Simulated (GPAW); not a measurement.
# CaO: electron bands

CaO in the cubic space group Fm3̄m, with a = 4.807 Å. The plot shows bands taken from a PBE calculation by GPAW (a plane-wave cutoff of 600 eV). Dots are the computed points. Zero is the top of the valence band.

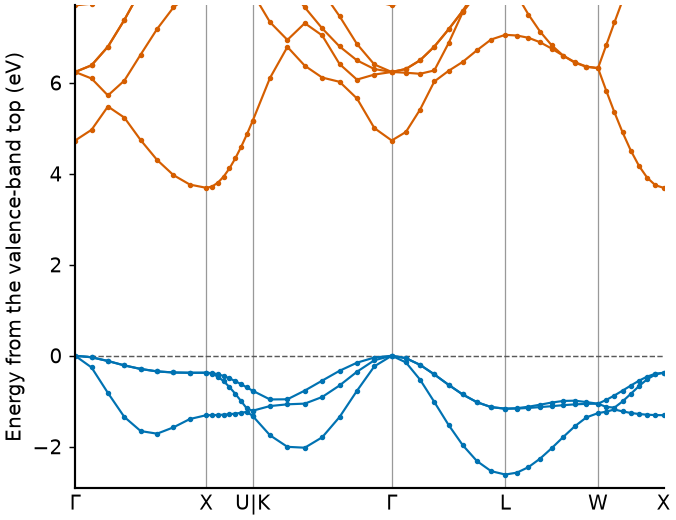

On the lines shown, the highest filled state is at Γ, the lowest empty one at X. That makes an indirect gap of 3.69 eV. Vertical transitions start at 4.07 eV, at X. The uppermost set of filled bands, three in number, spans 2.6 eV on these lines. Gaps from PBE tend to fall short of measured ones, often by a third or more.

Wall times in the study that this comes from, which may hold more runs than are used here (GPAW, PBE, CaO, 2 atoms, cutoff 600 eV), all on 4 MPI ranks of Arm Neoverse V2, shared host:

| run | k-mesh | wall time |
| --- | --- | --- |
| SCF | 8×8×8 | 4.1 s |
| bands | – | 4.1 s |

Each time is that of one step. Some steps read the files of earlier runs, which need not all be listed here.
